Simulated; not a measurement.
# Single-point calculation, with input and output: CaYAlO$_{4}$

- system: CaYAlO$_{4}$ (I4mm, 7 atoms in the cell)
- method: DFT, PBE, plane waves, PAW, no spin polarisation

The structure derives from a Materials Project entry. The geometry comes from this level: PBE. It belongs to a series of runs on one base structure; here: volume -6%. Figures and captions count atoms from 1; the log counts them from 0 in places.

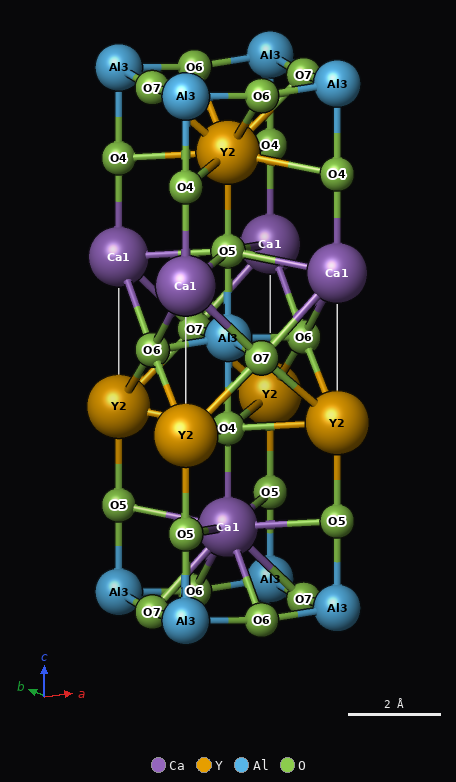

Figure 1. The input geometry (ball-and-stick view of the cell 2 times as large as that of the calculation, set on its symmetry axes, seen slightly off an axis; atoms are numbered from 1 in the order of the input). An atom can appear more than once, as a periodic image.

**The input**
```yaml
crystal:
  lattice:
    - [-1.8004152054, 1.8004152054, 5.8084196433]
    - [1.8004152054, -1.8004152054, 5.8084196433]
    - [1.8004152054, 1.8004152054, -5.8084196433]
  atoms:
    - { symbol: Ca, position: [0.6442489475, 0.6442489475, 0.0] }
    - { symbol: "Y", position: [0.3587801295, 0.3587801295, 0.0] }
    - { symbol: Al, position: [0.0052013022, 0.0052013022, 0.0] }
    - { symbol: O, position: [0.8323958677, 0.8323958677, 0.0] }
    - { symbol: O, position: [0.1706937913, 0.1706937913, 0.0] }
    - { symbol: O, position: [0.9943394809, 0.4943394809, 0.5] }
    - { symbol: O, position: [0.4943394809, 0.9943394809, 0.5] }
kpoints:
  mp_grid: { grid: [8, 8, 8] }
hamiltonian:
  xc: pbe
scf:
  occupations: { method: fixed }
  n_extra_bands: 5
output:
  forces: true
  stress: true
  eigenvalues: true
```

Machine: 2 threads of Arm Neoverse V2, 24 GiB of memory available, shared host.

Launch command:
```bash
dft run input.yaml --threads 2 --pin off --max-ram 3686MiB --backend cpu --events-out ev --progress --plain --runs-dir out
```

**The program's output**
```
basis.fft_grid_basis auto: the FFT boxes are laid along the combinations [[1, 0, 1], [0, 1, 1], [0, 0, 1]] of the cell's own vectors, 3.601, 3.601 and 6.342 Å long. The dense box has 25×25×45 points. Along the cell's own vectors, as sized, it would have 45×45×45, 3.24 times as many. Of the 8 symmetry operations that the crystal satisfies within crystal.symmetry.tolerance (time reversal apart; of a slab, those that keep its plane) the dense box along the cell's own vectors carries 8, and the one as laid loses 6 of those. basis.fft_grid_basis: typed keeps the cell's own vectors: state it where this run's energies or levels are differenced outside the engine with another run's, or held beside a run that keeps those vectors.
scf.n_extra_bands = 5 over 24 filled bands (N_el = 48.0): the run solves 29 bands
Engine: dft, aarch64-unknown-linux-gnu
Pseudopotentials: kind: paw
Pseudopotential: Ca, paw, valence charge 10, recommended cutoff 420 eV (normal), Ca.paw
Pseudopotential: Y, paw, valence charge 11, recommended cutoff 420 eV (normal), Y.paw
Pseudopotential: Al, paw, valence charge 3, recommended cutoff 420 eV (normal), Al.paw
Pseudopotential: O, paw, valence charge 6, recommended cutoff 420 eV (normal), O.paw
Functional definition: PBE
  parameter kappa = 0.804
  parameter beta = 0.06672455060314922
  exchange = pbe_x(kappa = kappa, mu = beta*pi^2/3)
  correlation = pbe_c(beta = beta)
Crystal: 7 atoms, lattice volume = 75.312 Å³
Basis set: ecut = 420 eV, 1463 PW (Γ), FFT grids on a1+a3, a2+a3, a3, exchange–correlation on 50×50×90 points (8 copies of the dense FFT grid, shifted against one another)
Bands: 29, of which v1, the nominal top of the filled ones, is band 24 counted from 1 (23 counted from 0)
Symmetry: 8 space group operations
Space group: I4mm (ITA 107), of the structure as read, at distance tolerance 4.2e-5 Å
k-points: 59 of 512 (time reversal used)
Non-local potential: Ca, projectors of the file, l = 0: 3, l = 1: 2, l = 2: 2
Non-local potential: Y, projectors of the file, l = 0: 3, l = 1: 2, l = 2: 2, l = 3: 1
Non-local potential: Al, projectors of the file, l = 0: 2, l = 1: 2, l = 2: 1
Non-local potential: O, projectors of the file, l = 0: 2, l = 1: 2, l = 2: 1
PAW form: soft (Blöchl's): semilocal exchange-correlation on the pseudo side does not see the compensation charge
PAW one-centre angular grid: Ca, 110 points (default); XC on 64 Gauss nodes
PAW one-centre angular grid: Y, 590 points (default); XC on 64 Gauss nodes
PAW one-centre angular grid: Al, 110 points (default); XC on 64 Gauss nodes
PAW one-centre angular grid: O, 110 points (default); XC on 64 Gauss nodes
Initial density: superposition of atomic densities (neutral atoms: chi_scale 0, normalization atom), corrected by the library's trained network
Initial wavefunctions: pseudopotential atomic-orbital guess
Functional: x = pbe(κ = 0.804, μ = 0.2195149727645171), c = pbe(β = 0.06672455060314922)
SCF iter   1: F=—  HF=-8484.968929 eV  |F-HF|=—  |Δ(HF+E_count)|=         —  Δρ=1.94e-3  dr2=1.87e-3  ethr=1.77e-3  ⟨swp⟩=4.5  Hψ=7192  notcnv=0  defer=160
preconditioner: auto → Resta (q_TF=auto, 2.531 Å⁻¹)  ε∞=4.1  [insulator: Δε(μ)=3.655 eV  Ē_g=16.242 eV  n_scr=24 (ndim 8)  ℏωp=28.4 eV  f_vac=0.000  ε∞_Penn≈4.1]
SCF iter   2: F=—  HF=-8484.969060 eV  |F-HF|=—  |Δ(HF+E_count)|=   1.31e-4  Δρ=9.77e-4  dr2=3.86e-4  ethr=3.90e-6  ⟨swp⟩=2.2  Hψ=3211  notcnv=0  defer=177
SCF iter   3: F=—  HF=-8484.969309 eV  |F-HF|=—  |Δ(HF+E_count)|=   2.49e-4  Δρ=4.23e-4  dr2=1.09e-4  ethr=8.05e-7  ⟨swp⟩=2.5  Hψ=2666  notcnv=0  defer=177
SCF iter   4: F=—  HF=-8484.969377 eV  |F-HF|=—  |Δ(HF+E_count)|=   6.83e-5  Δρ=1.05e-4  dr2=6.45e-6  ethr=2.28e-7  ⟨swp⟩=2.1  Hψ=2712  notcnv=0  defer=167
SCF iter   5: F=—  HF=-8484.969275 eV  |F-HF|=—  |Δ(HF+E_count)|=   1.02e-4  Δρ=7.39e-5  dr2=3.25e-6  ethr=1.34e-8  ⟨swp⟩=2.1  Hψ=2817  notcnv=0  defer=115
SCF iter   6: F=-8484.969275 eV  HF=-8484.969275 eV  |F-HF|=1.80e-8  |Δ(HF+E_count)|=   4.24e-7  Δρ=1.31e-5  dr2=9.81e-8  ethr=2.08e-10  ⟨swp⟩=10.0  Hψ=10314  notcnv=0
SCF 1 converged in 6 iterations: F = -8484.969275 eV  dr2 = 9.81e-8
  greatest PAW one-centre occupation: 0.995 electrons in one spin orbital (limit 2), on the Ca atom at site 0 (counted from 0), in its partial waves of l = 0
SCF converged after 6 iterations
Free energy (F): -8484.969275 eV
Harris-Foulkes:  -8484.969275 eV  (|F-HF|=1.80e-8)
Internal energy: -8484.969275 eV  (E = F + TS)
E sigma→0 (E₀):  -8484.969275 eV
Fermi energy:    10.170170 eV
--- Per-component energies (eV) ---
  E_band       = -95.101326
  E_kinetic    = 1331.183323
  E_local      = -2169.833463  (includes V_loc(G=0)·N_el)
  E_nonlocal   = 314.771406
  E_hartree    = 742.598628
  E_xc         = -656.032534
  E_vxc        = -790.069623  (∫ρ·V_xc dr)
  E_paw        = -4785.315667  (= ΣΔE_a)
  E_vpaw       = -266.359164  (= ΣTr[D̂ρ^β])
  E_aug_tail   = 0.010018  (compensation charges beyond the density's cutoff)
  E_ewald      = -3262.350985
  E_smearing   = -0.000000  (= −TS)
  E_closure    = -0.000000  (closes the sum)
  Σ components = -8484.969275   (vs F -8484.969275, Δ=0.00e0)
--- Forces (eV/Å), atoms counted from 1 ---
  atom   1  Ca    -0.00000000     0.00000000    -0.08987580
  atom   2  Y     -0.00000000    -0.00000000    -0.05751090
  atom   3  Al     0.00000000    -0.00000000     0.05421347
  atom   4  O     -0.00000000     0.00000000    -0.12299154
  atom   5  O      0.00000000    -0.00000000     0.00209590
  atom   6  O      0.00000000     0.00000000     0.10702762
  atom   7  O      0.00000000     0.00000000     0.10702762
  max |Σ_I F_I| component: 1.36e-5 eV/Å
--- Stress (GPa, compression-positive) ---
       11.188723       0.000000       0.000000
        0.000000      11.188723      -0.000000
        0.000000      -0.000000      12.485560
  P = ⅓ Tr σ = 11.6210 GPa (116.210 kbar)
--- Band table (eV; the first three rows and the last of 59) ---
  k-point 0: bands = ["-30.1017", "-27.6739", "-10.8856", "-10.0531", "-10.0531", "-9.0456", "-8.6931", "-8.6931", "-8.0266", "-6.1556", "-5.7311", "-5.1014", "5.0492", "5.0492", "5.9576", "7.2218", "7.8571", "8.5765", "8.5765", "9.0937", "9.0937", "9.7629", "9.7629", "9.8090", "14.7941", "14.8546", "15.8667", "16.1013", "16.4158"]
  k-point 1: bands = ["-30.0937", "-27.6686", "-10.8160", "-10.2137", "-10.1316", "-9.0919", "-8.7984", "-8.7420", "-7.6802", "-6.2260", "-5.6119", "-5.1287", "4.6270", "5.5262", "5.9174", "7.5443", "7.5752", "8.1518", "8.6270", "8.7564", "9.0531", "9.1077", "9.7062", "9.8237", "14.8948", "15.3884", "16.1939", "16.5145", "16.9952"]
  k-point 2: bands = ["-30.0749", "-27.6561", "-10.6820", "-10.4104", "-10.3177", "-9.1535", "-8.8579", "-8.8493", "-7.1621", "-6.3778", "-5.4881", "-5.2798", "3.8892", "6.0418", "6.7291", "6.9135", "7.2682", "7.8178", "8.2973", "8.4692", "8.7544", "9.1800", "9.6324", "9.7796", "15.5359", "15.8434", "17.2118", "17.3020", "17.6464"]
  k-point 58: bands = ["-30.1012", "-27.6747", "-10.8770", "-10.0567", "-10.0567", "-9.3460", "-8.6881", "-8.6881", "-7.2635", "-6.1562", "-5.7907", "-5.6443", "5.0913", "5.0913", "6.1571", "7.9343", "8.1055", "8.3708", "8.3708", "8.8125", "9.2489", "9.2489", "9.6322", "9.6322", "13.7992", "15.4675", "16.1208", "16.2461", "17.0836"]
```

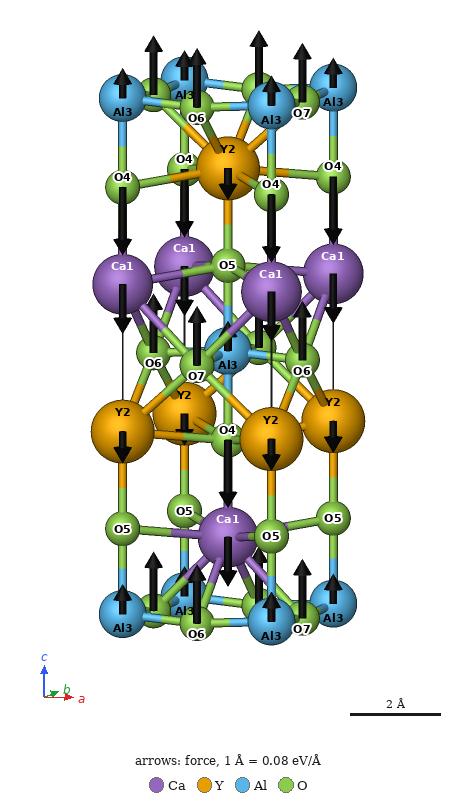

Figure 2. Forces on the atoms as black arrows (ball-and-stick view of the cell 2 times as large as that of the calculation, set on its symmetry axes, seen slightly off an axis; atoms are numbered from 1 in the order of the input); the smallest are left out. The largest act on O4 (0.12 eV/Å); O6, O7 (0.11 eV/Å); Ca1 (0.09 eV/Å); Y2 (0.06 eV/Å), among others. The geometry is not a stationary point of this energy.

**Key numbers**

```json
{"quantity": "outcome", "value": "converged"}
{"quantity": "space group (tolerance 0.01 Å)", "value": "I4mm (107)"}
{"quantity": "electrons treated", "value": "48"}
{"quantity": "free energy", "value": "−8484.9693 eV"}
{"quantity": "Fermi energy", "value": "10.170 eV"}
{"quantity": "gap on the k-point mesh", "value": "3.63 eV"}
{"quantity": "pressure", "value": "11.62 GPa"}
{"quantity": "largest force (length of the vector)", "value": "0.123 eV/Å"}
{"quantity": "wall time", "value": "4.6 s (CPU time 9.1 s)"}
{"quantity": "peak memory", "value": "0.37 GiB"}
```

**Remarks**

The cell is under a pressure of 11.6 GPa at this level, so it is not at its equilibrium volume.
